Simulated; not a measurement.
Run report: AlBSi2H8, molecular dynamics (part 1 of 3)

AlBSi2H8, computed with RKS BLYP-d3bj/def2-SVP.

The geometry comes from this level: PBE0-D4/def2-TZVP. Figures and captions count atoms from 1; the log counts them from 0 in places.

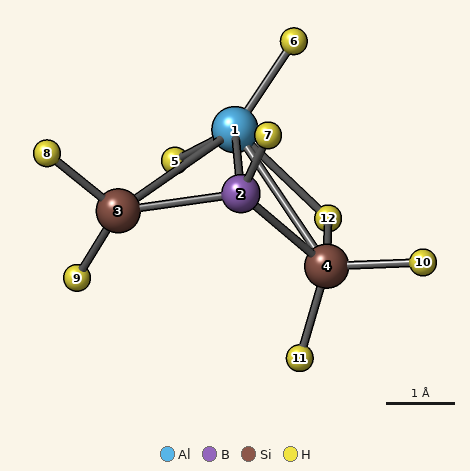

**Figure 1.** The starting structure (ball-and-stick view, seen at a tilt; atoms are numbered from 1 in the order of the input). Sticks mark near contacts. Bond lengths as drawn: Al–B 2.28 Å, Al–H 1.58 to 1.96 Å, Al–Si 2.64 to 2.82 Å, B–H 1.20 Å, B–Si 1.85 to 1.98 Å and H–Si 1.48 to 1.57 Å.

The input
```yaml
crystal:
  periodic: [false, false, false]
  atoms:
    - {symbol: Al, position_ang: [-0.974205, 1.026118, 0.069624]}
    - {symbol: B, position_ang: [0.996226, -0.020364, 0.522647]}
    - {symbol: Si, position_ang: [-0.004817, -1.090984, 1.656947]}
    - {symbol: Si, position_ang: [0.808137, -0.210962, -1.441673]}
    - {symbol: H, position_ang: [-2.406162, 0.354563, -0.068140]}
    - {symbol: H, position_ang: [-0.733215, 2.587788, 0.050123]}
    - {symbol: H, position_ang: [1.699087, 0.834540, 0.976187]}
    - {symbol: H, position_ang: [-0.097457, -0.931921, 3.132465]}
    - {symbol: H, position_ang: [-0.959800, -2.135241, 1.204267]}
    - {symbol: H, position_ang: [1.801723, 0.476278, -2.300509]}
    - {symbol: H, position_ang: [0.442095, -1.539029, -1.992204]}
    - {symbol: H, position_ang: [-0.494513, 0.594112, -1.775833]}
basis:
  gaussian: {orbitals: def2-SVP}
hamiltonian: {xc: {name: BLYP}, dispersion: d3bj}
md: {timestep: 0.5 fs, n_steps: 50, ensemble: nvt_langevin, temperature: 700, initial_velocities: maxwell_boltzmann, friction: 0.01, seed: 707}
```

Hardware: 4 threads of Arm Neoverse V2, 23 GiB of memory available, shared host.

Command:
```bash
dft run in.yaml --threads 4 --pin off --events-out ev --progress --plain --max-ram 10444MiB
```

Output
```
Functional definition: BLYP
  name "BLYP"
  cite "Becke, Phys. Rev. A 38, 3098 (1988) doi:10.1103/PhysRevA.38.3098"
  cite "Lee, Yang & Parr, Phys. Rev. B 37, 785 (1988) doi:10.1103/PhysRevB.37.785"
  parameter beta = 0.0042
  parameter a = 0.04918
  parameter b = 0.132
  parameter c = 0.2533
  parameter d = 0.349
  exchange = b88_x(beta = beta)
  correlation = lyp_c(a = a, b = b, c = c, d = d)
1203 factors; their error is unknown
mean field evaluation 1: about -23140.3786 eV, gradient 4.7e1 eV
mean field evaluation 2: about -23123.4199 eV, gradient 7.2e1 eV
mean field evaluation 4: about -23148.3370 eV, gradient 6.2e0 eV
mean field evaluation 8: about -23148.4176 eV, gradient 1.3e-1 eV
mean field evaluation 16: about -23148.4176 eV, gradient 6.5e-5 eV
mean field -23148.41764232 eV, -850.6886577943 hartree, gradient 6.5e-5 eV, S^2 0.000000; 0 other end points of the search recorded, 0 dependent functions left out
the calculation of the forces begins
reference -23148.41804734 eV, -850.6886726786 hartree; 27, 27 occupied and 81, 81 virtual orbitals, 1203 factors
md step     0: t =     0.00 fs  T =   641.7 K  F+E_penalty+E_count = -23149.12861452 eV  E_kin = 0.995302 eV  (26 SCF iters)
these checks for a lower state are left out or cut short: starts, cluster_reference, orbital_swaps, neighbouring_geometries, increment
1203 factors; their error is unknown
mean field -23148.42501111 eV, -850.6889285921 hartree, gradient 1.8e-5 eV, S^2 0.000000; 0 other end points of the search recorded, 0 dependent functions left out
the calculation of the forces begins
reference -23148.42541670 eV, -850.6889434974 hartree; 27, 27 occupied and 81, 81 virtual orbitals, 1203 factors
md step     1: t =     0.50 fs  T =   648.2 K  F+E_penalty+E_count = -23149.13580991 eV  E_kin = 1.005506 eV  (30 SCF iters, 3 dispersion substeps)
[... from here on the SCF iterations and repeated set-up lines of each step are left out, up to the last step ...]
md step     2: t =     1.00 fs  T =   631.0 K  F+E_penalty+E_count = -23149.11179654 eV  E_kin = 0.978717 eV  (30 SCF iters, 3 dispersion substeps)
md step     3: t =     1.50 fs  T =   587.1 K  F+E_penalty+E_count = -23149.06216124 eV  E_kin = 0.910729 eV  (29 SCF iters, 3 dispersion substeps)
md step     4: t =     2.00 fs  T =   507.5 K  F+E_penalty+E_count = -23148.99539699 eV  E_kin = 0.787252 eV  (29 SCF iters, 3 dispersion substeps)
md step     5: t =     2.50 fs  T =   463.3 K  F+E_penalty+E_count = -23148.92022127 eV  E_kin = 0.718679 eV  (29 SCF iters, 3 dispersion substeps)
md step     6: t =     3.00 fs  T =   414.5 K  F+E_penalty+E_count = -23148.84608588 eV  E_kin = 0.642893 eV  (29 SCF iters, 3 dispersion substeps)
md step     7: t =     3.50 fs  T =   383.2 K  F+E_penalty+E_count = -23148.78200813 eV  E_kin = 0.594424 eV  (29 SCF iters, 3 dispersion substeps)
md step     8: t =     4.00 fs  T =   357.4 K  F+E_penalty+E_count = -23148.73009587 eV  E_kin = 0.554301 eV  (29 SCF iters, 3 dispersion substeps)
md step     9: t =     4.50 fs  T =   346.1 K  F+E_penalty+E_count = -23148.69035097 eV  E_kin = 0.536899 eV  (29 SCF iters, 3 dispersion substeps)
md step    10: t =     5.00 fs  T =   326.8 K  F+E_penalty+E_count = -23148.66700492 eV  E_kin = 0.506900 eV  (29 SCF iters, 3 dispersion substeps)
md step    11: t =     5.50 fs  T =   339.6 K  F+E_penalty+E_count = -23148.66039907 eV  E_kin = 0.526785 eV  (30 SCF iters, 3 dispersion substeps)
md step    12: t =     6.00 fs  T =   341.9 K  F+E_penalty+E_count = -23148.67196838 eV  E_kin = 0.530340 eV  (30 SCF iters, 3 dispersion substeps)
md step    13: t =     6.50 fs  T =   359.2 K  F+E_penalty+E_count = -23148.70021457 eV  E_kin = 0.557238 eV  (30 SCF iters, 3 dispersion substeps)
md step    14: t =     7.00 fs  T =   376.7 K  F+E_penalty+E_count = -23148.73381952 eV  E_kin = 0.584342 eV  (29 SCF iters, 3 dispersion substeps)
md step    15: t =     7.50 fs  T =   398.5 K  F+E_penalty+E_count = -23148.76460821 eV  E_kin = 0.618130 eV  (29 SCF iters, 3 dispersion substeps)
md step    16: t =     8.00 fs  T =   414.8 K  F+E_penalty+E_count = -23148.78557346 eV  E_kin = 0.643432 eV  (29 SCF iters, 3 dispersion substeps)
md step    17: t =     8.50 fs  T =   431.6 K  F+E_penalty+E_count = -23148.79075619 eV  E_kin = 0.669392 eV  (27 SCF iters, 3 dispersion substeps)
md step    18: t =     9.00 fs  T =   412.9 K  F+E_penalty+E_count = -23148.77500938 eV  E_kin = 0.640484 eV  (29 SCF iters, 3 dispersion substeps)
md step    19: t =     9.50 fs  T =   369.7 K  F+E_penalty+E_count = -23148.73859262 eV  E_kin = 0.573511 eV  (29 SCF iters, 3 dispersion substeps)
md step    20: t =    10.00 fs  T =   364.1 K  F+E_penalty+E_count = -23148.68381851 eV  E_kin = 0.564763 eV  (29 SCF iters, 3 dispersion substeps)
md step    21: t =    10.50 fs  T =   326.6 K  F+E_penalty+E_count = -23148.61553958 eV  E_kin = 0.506531 eV  (29 SCF iters, 3 dispersion substeps)
md step    22: t =    11.00 fs  T =   284.3 K  F+E_penalty+E_count = -23148.54661981 eV  E_kin = 0.440924 eV  (30 SCF iters, 3 dispersion substeps)
md step    23: t =    11.50 fs  T =   262.7 K  F+E_penalty+E_count = -23148.49452535 eV  E_kin = 0.407527 eV  (30 SCF iters, 3 dispersion substeps)
md step    24: t =    12.00 fs  T =   251.0 K  F+E_penalty+E_count = -23148.46518906 eV  E_kin = 0.389276 eV  (30 SCF iters, 3 dispersion substeps)
md step    25: t =    12.50 fs  T =   237.7 K  F+E_penalty+E_count = -23148.45683453 eV  E_kin = 0.368774 eV  (31 SCF iters, 3 dispersion substeps)
md step    26: t =    13.00 fs  T =   260.1 K  F+E_penalty+E_count = -23148.46583062 eV  E_kin = 0.403479 eV  (31 SCF iters, 3 dispersion substeps)
md step    27: t =    13.50 fs  T =   291.5 K  F+E_penalty+E_count = -23148.48578226 eV  E_kin = 0.452104 eV  (31 SCF iters, 3 dispersion substeps)
md step    28: t =    14.00 fs  T =   351.0 K  F+E_penalty+E_count = -23148.51279476 eV  E_kin = 0.544481 eV  (30 SCF iters, 3 dispersion substeps)
md step    29: t =    14.50 fs  T =   376.4 K  F+E_penalty+E_count = -23148.54087729 eV  E_kin = 0.583826 eV  (29 SCF iters, 3 dispersion substeps)
md step    30: t =    15.00 fs  T =   394.1 K  F+E_penalty+E_count = -23148.56186849 eV  E_kin = 0.611254 eV  (30 SCF iters, 3 dispersion substeps)
md step    31: t =    15.50 fs  T =   405.9 K  F+E_penalty+E_count = -23148.57349007 eV  E_kin = 0.629609 eV  (30 SCF iters, 3 dispersion substeps)
md step    32: t =    16.00 fs  T =   418.6 K  F+E_penalty+E_count = -23148.57623472 eV  E_kin = 0.649259 eV  (29 SCF iters, 3 dispersion substeps)
md step    33: t =    16.50 fs  T =   412.8 K  F+E_penalty+E_count = -23148.56969761 eV  E_kin = 0.640329 eV  (30 SCF iters, 3 dispersion substeps)
md step    34: t =    17.00 fs  T =   397.2 K  F+E_penalty+E_count = -23148.55294050 eV  E_kin = 0.616176 eV  (30 SCF iters, 3 dispersion substeps)
md step    35: t =    17.50 fs  T =   398.9 K  F+E_penalty+E_count = -23148.52623272 eV  E_kin = 0.618668 eV  (30 SCF iters, 3 dispersion substeps)
md step    36: t =    18.00 fs  T =   355.5 K  F+E_penalty+E_count = -23148.49375265 eV  E_kin = 0.551484 eV  (27 SCF iters, 3 dispersion substeps)
md step    37: t =    18.50 fs  T =   363.9 K  F+E_penalty+E_count = -23148.46204280 eV  E_kin = 0.564463 eV  (30 SCF iters, 3 dispersion substeps)
md step    38: t =    19.00 fs  T =   344.8 K  F+E_penalty+E_count = -23148.43332681 eV  E_kin = 0.534890 eV  (30 SCF iters, 3 dispersion substeps)
md step    39: t =    19.50 fs  T =   347.4 K  F+E_penalty+E_count = -23148.41227721 eV  E_kin = 0.538823 eV  (30 SCF iters, 3 dispersion substeps)
md step    40: t =    20.00 fs  T =   334.5 K  F+E_penalty+E_count = -23148.40444124 eV  E_kin = 0.518917 eV  (30 SCF iters, 3 dispersion substeps)
md step    41: t =    20.50 fs  T =   316.8 K  F+E_penalty+E_count = -23148.41287772 eV  E_kin = 0.491378 eV  (30 SCF iters, 3 dispersion substeps)
md step    42: t =    21.00 fs  T =   347.5 K  F+E_penalty+E_count = -23148.43969058 eV  E_kin = 0.538958 eV  (30 SCF iters, 3 dispersion substeps)
md step    43: t =    21.50 fs  T =   369.9 K  F+E_penalty+E_count = -23148.48085696 eV  E_kin = 0.573803 eV  (30 SCF iters, 3 dispersion substeps)
md step    44: t =    22.00 fs  T =   384.3 K  F+E_penalty+E_count = -23148.52933968 eV  E_kin = 0.596048 eV  (30 SCF iters, 3 dispersion substeps)
md step    45: t =    22.50 fs  T =   416.7 K  F+E_penalty+E_count = -23148.58097142 eV  E_kin = 0.646410 eV  (30 SCF iters, 3 dispersion substeps)
md step    46: t =    23.00 fs  T =   446.4 K  F+E_penalty+E_count = -23148.62943393 eV  E_kin = 0.692479 eV  (30 SCF iters, 3 dispersion substeps)
md step    47: t =    23.50 fs  T =   485.9 K  F+E_penalty+E_count = -23148.66792669 eV  E_kin = 0.753766 eV  (30 SCF iters, 3 dispersion substeps)
md step    48: t =    24.00 fs  T =   505.4 K  F+E_penalty+E_count = -23148.69370492 eV  E_kin = 0.783995 eV  (30 SCF iters, 3 dispersion substeps)
md step    49: t =    24.50 fs  T =   497.9 K  F+E_penalty+E_count = -23148.70467147 eV  E_kin = 0.772231 eV  (30 SCF iters, 3 dispersion substeps)
these checks for a lower state are left out or cut short: starts, cluster_reference, orbital_swaps, neighbouring_geometries, increment
1203 factors; their error is unknown
mean field -23147.97038860 eV, -850.6722215230 hartree, gradient 2.0e-5 eV, S^2 0.000000; 0 other end points of the search recorded, 0 dependent functions left out
the calculation of the forces begins
reference -23147.97079600 eV, -850.6722364950 hartree; 27, 27 occupied and 81, 81 virtual orbitals, 1203 factors
1203 factors; their error is unknown
mean field evaluation 416: about -23147.9704 eV, gradient 3.9e-3 eV
mean field -23147.97038860 eV, -850.6722215230 hartree, gradient 2.0e-5 eV, S^2 0.000000; 1 other end points of the search recorded, 0 dependent functions left out
the calculation of the forces begins
reference -23147.97079600 eV, -850.6722364950 hartree; 27, 27 occupied and 81, 81 virtual orbitals, 1203 factors
md step    50: t =    25.00 fs  T =   473.8 K  F+E_penalty+E_count = -23148.70287084 eV  E_kin = 0.734852 eV  (28 SCF iters, 3 dispersion substeps)
```

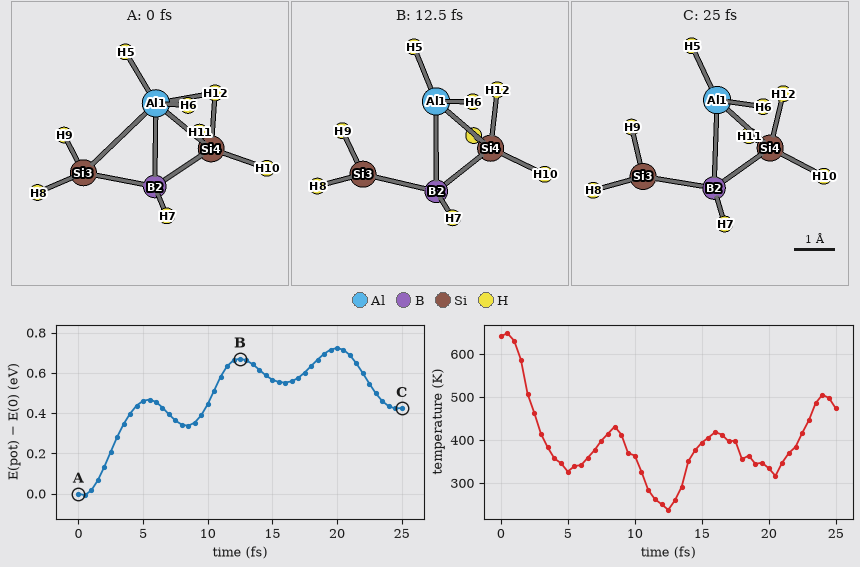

**Figure 2.** Frames of the molecular dynamics (ball-and-stick, seen at a tilt) above the curves, on which the letters mark them. The trajectory kept here has 51 frames over 25 fs. The temperature starts at 642 K, ranges from 238 to 648 K and averages 382 K over the second half. The potential energy ends 0.426 eV above its first value. After an unweighted best fit of the last frame on the first, the root-mean-square displacement is 0.19 Å.

```
Total energy: -23148.70327825 eV, -850.6991547210 hartree
Atom 0 at    -1.028190     1.143742     0.045304 Å, force     1.075214     0.602299    -0.183272 eV/Å
Atom 1 at     1.008872     0.129137     0.626038 Å, force    -1.792178    -1.576772    -1.311270 eV/Å
Atom 2 at     0.078851    -1.145698     1.707304 Å, force    -0.843185     0.510779    -0.024823 eV/Å
Atom 3 at     0.733565    -0.314938    -1.432879 Å, force     1.247636     1.615027     0.866894 eV/Å
Atom 4 at    -2.491868     0.600472    -0.158083 Å, force    -0.134000    -0.068302     0.057650 eV/Å
Atom 5 at    -0.496919     2.658348    -0.349433 Å, force    -0.378685    -0.523779     0.333868 eV/Å
Atom 6 at     1.895184     0.741099     1.033178 Å, force     0.987245     1.054613     0.397240 eV/Å
Atom 7 at    -0.156951    -0.945078     3.211483 Å, force     0.115441    -0.305912    -0.365694 eV/Å
Atom 8 at    -1.107647    -1.944402     1.088370 Å, force     0.591648     0.248670     0.392971 eV/Å
Atom 9 at     1.918110     0.098793    -2.288940 Å, force    -0.346684    -0.118765     0.086387 eV/Å
Atom 10 at     0.323269    -1.662685    -1.647812 Å, force    -0.447691    -1.304289    -0.363359 eV/Å
Atom 11 at    -0.424495     0.569884    -1.954493 Å, force    -0.074761    -0.133568     0.113408 eV/Å
Dipole moment:    -0.032773    -0.226443     0.048031 e Å
```

Trajectory as extended XYZ (Å, eV, eV/Å), 38 of the 51 frames kept, from step=0 to step=50
```
12
Properties=species:S:1:pos:R:3:forces:R:3 step=0 time_fs=0.0 energy=-23149.12862 temperature=641.7
Al   -0.9742    1.0261    0.0696   -0.1848   0.1707   0.0261
B     0.9962   -0.0204    0.5226    0.0079  -0.0271  -0.1817
Si   -0.0048   -1.0910    1.6569    0.0617  -0.2281   0.1991
Si    0.8081   -0.2110   -1.4417    0.1590  -0.0619  -0.0620
H    -2.4062    0.3546   -0.0681   -0.0740  -0.0265  -0.0087
H    -0.7332    2.5878    0.0501    0.0093   0.0926   0.0053
H     1.6991    0.8345    0.9762    0.2342   0.2458   0.1361
H    -0.0975   -0.9319    3.1325   -0.0321   0.0395   0.2573
H    -0.9598   -2.1352    1.2043   -0.1709  -0.1693  -0.0770
H     1.8017    0.4763   -2.3005    0.1642   0.1208  -0.1552
H     0.4421   -1.5390   -1.9922   -0.0686  -0.2206  -0.0958
H    -0.4945    0.5941   -1.7758   -0.1059   0.0641  -0.0434
12
Properties=species:S:1:pos:R:3:forces:R:3 step=1 time_fs=0.5 energy=-23149.13581 temperature=648.2
Al   -0.9755    1.0286    0.0691   -0.2455   0.2003   0.0154
B     1.0026   -0.0181    0.5242    0.1975   0.3022  -0.0171
Si   -0.0027   -1.0921    1.6557   -0.1896  -0.3827   0.5075
Si    0.8060   -0.2126   -1.4406    0.1410  -0.1935  -0.1042
H    -2.4163    0.3633   -0.0832    0.0105  -0.0043   0.0103
H    -0.7398    2.5964    0.0501    0.0138   0.0216  -0.0023
H     1.7196    0.8522    0.9856   -0.0623  -0.1159  -0.0482
H    -0.1018   -0.9299    3.1547    0.0034  -0.0052  -0.1336
H    -0.9871   -2.1408    1.2061    0.0773   0.0754   0.0050
H     1.8070    0.4622   -2.2974    0.1743   0.1479  -0.1817
H     0.4442   -1.5510   -1.9842   -0.0387  -0.1394  -0.0505
H    -0.5018    0.5761   -1.7886   -0.0817   0.0936  -0.0006
12
Properties=species:S:1:pos:R:3:forces:R:3 step=3 time_fs=1.5 energy=-23149.06216 temperature=587.1
Al   -0.9780    1.0334    0.0695   -0.3824   0.2782  -0.0286
B     1.0159   -0.0149    0.5265    0.4853   0.8644   0.2765
Si    0.0014   -1.0948    1.6536   -0.6289  -0.6228   0.9737
Si    0.8022   -0.2159   -1.4385    0.1205  -0.4270  -0.2295
H    -2.4370    0.3785   -0.1151    0.1964   0.0500   0.0582
H    -0.7517    2.6155    0.0432    0.0183  -0.1451  -0.0047
H     1.7575    0.8896    1.0048   -0.5602  -0.7375  -0.3632
H    -0.1120   -0.9280    3.1957    0.0710  -0.0703  -0.7318
H    -1.0424   -2.1494    1.2091    0.5173   0.4686   0.1282
H     1.8198    0.4328   -2.2950    0.1555   0.1737  -0.1988
H     0.4424   -1.5733   -1.9679    0.0257   0.0212   0.0364
H    -0.5158    0.5422   -1.8128   -0.0184   0.1465   0.0835
```

Time and hardware: the run behind this (12 atoms in its input) took 57 s on 4 threads of Arm Neoverse V2. The machine was shared, so the time is rough. The program was a development build.
